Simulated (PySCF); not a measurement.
# Single-point calculation of PaSe

The run: single-point calculation of PaSe, multiplicity 2. Method and program: ROKS-olyp/crenbl (PySCF 2.14.0).

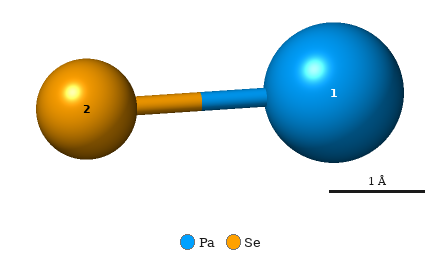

Fig. 1: The input geometry (ball-and-stick view, seen at a tilt; atoms are numbered from 1 in the order of the input). Sticks mark near contacts. Bond lengths as drawn: Pa–Se 2.65 Å.

## Input file
```python
from pyscf import gto, dft

mol = gto.M(
    atom='Pa 0 0 0; Se 0 0 2.65',
    basis='crenbl',
    ecp={'Pa': 'crenbl', 'Se': 'crenbl'},
    charge=0,
    spin=1,
    verbose=4,
)
mf = dft.ROKS(mol, xc='olyp')
mf.level_shift = 0.3
mf = mf.newton()
mf.kernel()
mf.mulliken_pop()
mf.dip_moment()
print('orbital energies (hartree):', mf.mo_energy[..., max(0, mol.nelec[1]-3):mol.nelec[0]+3].round(4))
```

Launched with:
```bash
python input.py
```

## The program's output
```
PySCF version 2.14.0

[INPUT] verbose = 4
[INPUT] num. atoms = 2
[INPUT] num. electrons = 29
[INPUT] charge = 0
[INPUT] spin (= nelec alpha-beta = 2S) = 1
[INPUT] symmetry False subgroup None
[INPUT] Mole.unit = angstrom
[INPUT] Symbol           X                Y                Z      unit          X                Y                Z       unit  Magmom
[INPUT]  1 Pa     0.000000000000   0.000000000000   0.000000000000 AA    0.000000000000   0.000000000000   0.000000000000 Bohr   0.0
[INPUT]  2 Se     0.000000000000   0.000000000000   2.650000000000 AA    0.000000000000   0.000000000000   5.007774230097 Bohr   0.0

nuclear repulsion = 41.5354188193811
number of shells = 28
number of NR pGTOs = 100
number of NR cGTOs = 100
basis = crenbl
ecp = {'Pa': 'crenbl', 'Se': 'crenbl'}

******** <class 'pyscf.soscf.newton_ah.SecondOrderROKS'> ********
method = SecondOrderROKS
initial guess = minao
damping factor = 0
level_shift factor = 0.3
DIIS = <class 'pyscf.scf.diis.CDIIS'>
diis_start_cycle = 1
diis_space = 8
diis_damp = 0
SCF conv_tol = 1e-09
SCF conv_tol_grad = None
SCF max_cycles = 50
direct_scf = True
direct_scf_tol = 1e-13
num. doubly occ = 14  num. singly occ = 1
XC library pyscf.dft.libxc version 7.0.0
    S. Lehtola, C. Steigemann, M. J.T. Oliveira, and M. A.L. Marques.,  SoftwareX 7, 1–5 (2018)
XC functionals = olyp
    N. C. Handy and A. J. Cohen.,  Mol. Phys. 99, 403 (2001)
    C. Lee, W. Yang, and R. G. Parr.,  Phys. Rev. B 37, 785 (1988)
    B. Miehlich, A. Savin, H. Stoll, and H. Preuss.,  Chem. Phys. Lett. 157, 200 (1989)
radial grids:
    Treutler-Ahlrichs [JCP 102, 346 (1995); DOI:10.1063/1.469408] (M4) radial grids

becke partition: Becke, JCP 88, 2547 (1988); DOI:10.1063/1.454033
pruning grids: <function nwchem_prune>
grids dens level: 3
symmetrized grids: False
atomic radii adjust function: <function treutler_atomic_radii_adjust>
small_rho_cutoff = 0
******** <class 'pyscf.dft.roks.ROKS'> Newton solver flags ********
SCF tol = 1e-09
conv_tol_grad = None
max. SCF cycles = 50
direct_scf = True
direct_scf_tol = 1e-13
max_cycle_inner = 12
max_stepsize = 0.05
ah_start_tol = 1e+09
ah_level_shift = 0
ah_conv_tol = 1e-12
ah_lindep = 1e-14
ah_start_cycle = 1
ah_max_cycle = 40
ah_grad_trust_region = 2.5
kf_interval = 4
kf_trust_region = 5
canonicalization = True
Set conv_tol_grad to 3.16228e-05
tot grids = 44624

WARN: HOMO -0.306433391974789 >= LUMO -0.306433024701215

Initial guess E= -177.378958379609  |g|= 1.1059
macro= 0  E= -177.65593534632  delta_E= -0.276977  |g|= 1.31831  2 KF 14 JK
macro= 1  E= -177.756295690192  delta_E= -0.10036  |g|= 1.0263  2 KF 14 JK
macro= 2  E= -177.791642979709  delta_E= -0.0353473  |g|= 0.00100499  5 KF 17 JK
macro= 3  E= -177.791643115885  delta_E= -1.36176e-07  |g|= 8.78825e-05  2 KF 8 JK
macro= 4  E= -177.791643115885  delta_E= -3.12639e-13  |g|= 8.1177e-06  1 KF 2 JK
Canonicalize SCF orbitals
macro X = 5  E=-177.791643115885  |g|= 8.1177e-06  total 13 KF 61 JK

WARN: HOMO -0.12440975385061416 > LUMO -0.12445853889419677 was found in the canonicalized orbitals.

converged SCF energy = -177.791643115885
 ** Mulliken pop  **
pop of  0 Pa 6s          -2.32503
pop of  0 Pa 7s           3.95441
pop of  0 Pa 8s           0.35193
pop of  0 Pa 9s           0.67125
pop of  0 Pa 10s          0.69453
pop of  0 Pa 6px         -0.59906
pop of  0 Pa 6py         -0.59906
pop of  0 Pa 6pz         -0.59833
pop of  0 Pa 7px          1.20235
pop of  0 Pa 7py          1.20235
pop of  0 Pa 7pz          1.20266
pop of  0 Pa 8px          1.24149
pop of  0 Pa 8py          1.24149
pop of  0 Pa 8pz          1.19505
pop of  0 Pa 9px          0.16779
pop of  0 Pa 9py          0.16779
pop of  0 Pa 9pz          0.26670
pop of  0 Pa 10px         0.03365
pop of  0 Pa 10py         0.03365
pop of  0 Pa 10pz         0.06305
pop of  0 Pa 6dxy        -0.00005
pop of  0 Pa 6dyz        -0.00126
pop of  0 Pa 6dz^2       -0.00154
pop of  0 Pa 6dxz        -0.00126
pop of  0 Pa 6dx2-y2     -0.00000
pop of  0 Pa 7dxy         0.00470
pop of  0 Pa 7dyz         0.09323
pop of  0 Pa 7dz^2        0.11367
pop of  0 Pa 7dxz         0.09323
pop of  0 Pa 7dx2-y2     -0.00000
pop of  0 Pa 8dxy         0.00374
pop of  0 Pa 8dyz         0.20964
pop of  0 Pa 8dz^2        0.20892
pop of  0 Pa 8dxz         0.20964
pop of  0 Pa 8dx2-y2      0.00001
pop of  0 Pa 9dxy         0.00059
pop of  0 Pa 9dyz         0.09534
pop of  0 Pa 9dz^2       -0.00067
pop of  0 Pa 9dxz         0.09534
pop of  0 Pa 9dx2-y2      0.00002
pop of  0 Pa 5f-3         0.00005
pop of  0 Pa 5f-2         0.12458
pop of  0 Pa 5f-1         0.00294
pop of  0 Pa 5f+0         0.10208
pop of  0 Pa 5f+1         0.00294
pop of  0 Pa 5f+2        -0.00000
pop of  0 Pa 5f+3         0.00005
pop of  0 Pa 6f-3         0.00020
pop of  0 Pa 6f-2         0.42537
pop of  0 Pa 6f-1         0.01273
pop of  0 Pa 6f+0         0.38615
pop of  0 Pa 6f+1         0.01273
pop of  0 Pa 6f+2        -0.00000
pop of  0 Pa 6f+3         0.00020
pop of  0 Pa 7f-3         0.00019
pop of  0 Pa 7f-2         0.36116
pop of  0 Pa 7f-1         0.01749
pop of  0 Pa 7f+0         0.38927
pop of  0 Pa 7f+1         0.01749
pop of  0 Pa 7f+2        -0.00000
pop of  0 Pa 7f+3         0.00019
pop of  0 Pa 8f-3         0.00004
pop of  0 Pa 8f-2         0.07998
pop of  0 Pa 8f-1         0.03822
pop of  0 Pa 8f+0         0.16016
pop of  0 Pa 8f+1         0.03822
pop of  0 Pa 8f+2         0.00006
pop of  0 Pa 8f+3         0.00004
pop of  1 Se 4s          -0.31304
pop of  1 Se 5s           1.38928
pop of  1 Se 6s           0.84104
pop of  1 Se 4px         -0.02226
pop of  1 Se 4py         -0.02226
pop of  1 Se 4pz         -0.02229
pop of  1 Se 5px          0.72243
pop of  1 Se 5py          0.72243
pop of  1 Se 5pz          0.71684
pop of  1 Se 6px          0.78604
pop of  1 Se 6py          0.78604
pop of  1 Se 6pz          0.55894
pop of  1 Se 3dxy         0.03472
pop of  1 Se 3dyz         0.03469
pop of  1 Se 3dz^2        0.03461
pop of  1 Se 3dxz         0.03469
pop of  1 Se 3dx2-y2      0.03472
pop of  1 Se 4dxy         0.39386
pop of  1 Se 4dyz         0.39350
pop of  1 Se 4dz^2        0.39253
pop of  1 Se 4dxz         0.39350
pop of  1 Se 4dx2-y2      0.39386
pop of  1 Se 5dxy         0.99633
pop of  1 Se 5dyz         0.99564
pop of  1 Se 5dz^2        0.99431
pop of  1 Se 5dxz         0.99564
pop of  1 Se 5dx2-y2      0.99632
pop of  1 Se 6dxy         0.57502
pop of  1 Se 6dyz         0.57492
pop of  1 Se 6dz^2        0.57350
pop of  1 Se 6dxz         0.57492
pop of  1 Se 6dx2-y2      0.57502
 ** Mulliken atomic charges  **
charge of    0Pa =      0.13550
charge of    1Se =     -0.13550
Dipole moment(X, Y, Z, Debye):  0.00000, -0.00000, -5.43420
orbital energies (hartree): [-0.1764 -0.1764 -0.1335 -0.1244 -0.1245 -0.1121 -0.1121]
```

## Summary

- outcome: converged
- SCF energy: −177.791643 hartree
- dipole moment: 5.43 D
- hardware: 1 CPU thread, shared host
- wall time: 47 s
